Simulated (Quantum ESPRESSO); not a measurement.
# CaH₂O₂: infrared lines

Portlandite (CaH₂O₂, space group P3̄m1, No. 164), with a = 3.489 Å and c = 4.596 Å. Zone-centre modes computed with LDA in Quantum ESPRESSO (a plane-wave cutoff of 680 eV and 6 × 6 × 4 k-points), at the computed lattice constants. Each line is drawn with a width of 8 cm⁻¹, chosen for the plot; the lines are those of transverse modes, and the longitudinal ones of polar modes lie higher.

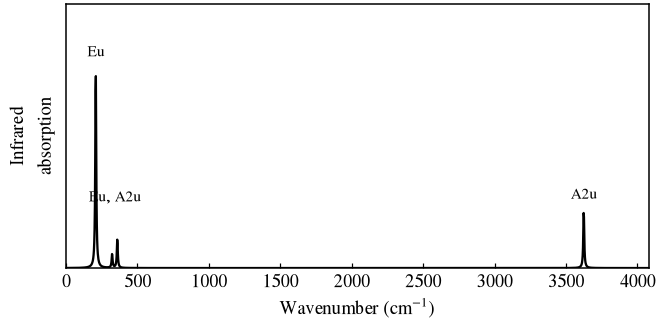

## Questions

1. At which wavenumber is the strongest infrared line?
2. How many lines does the infrared spectrum show, counting those above 3 % of the strongest?

## Answers

1. 207.8 cm⁻¹.
2. Four, although there are 12 optical modes at the zone centre.

| frequency (cm⁻¹) | modes | symmetry | infrared (strongest = 100) |
| --- | --- | --- | --- |
| 207.8 | 2 | Eu | 100 |
| 267.0 | 2 | Eg | 0 |
| 322.4 | 2 | Eu | 6.8 |
| 358.8 | 1 | A2u | 14 |
| 396.1 | 1 | A1g | 0 |
| 749.6 | 2 | Eg | 0 |
| 3588.4 | 1 | A1g | 0 |
| 3624.5 | 1 | A2u | 29 |

Measured cost of this study's runs, whether or not they are used above (LDA, CaH2O2, 5 atoms, k-mesh 6×6×4, cutoff 50 Ry), on shared hosts:

| program | run | hardware | wall time |
| --- | --- | --- | --- |
| Quantum ESPRESSO's pw.x | SCF | 4 MPI ranks of Arm Neoverse V1 | 6.8 s |
| Quantum ESPRESSO's ph.x | phonons by linear response | 4 MPI ranks of Arm Neoverse V1 | 2.7 min |
| Quantum ESPRESSO's dynmat.x | zone-centre modes, IR and Raman | 1 thread of Arm Neoverse V1 | 0.47 s |

Each time is that of one step. Some steps read the files of earlier runs, which need not all be listed here.

[This study's Quantum ESPRESSO runs used version 7.5.]
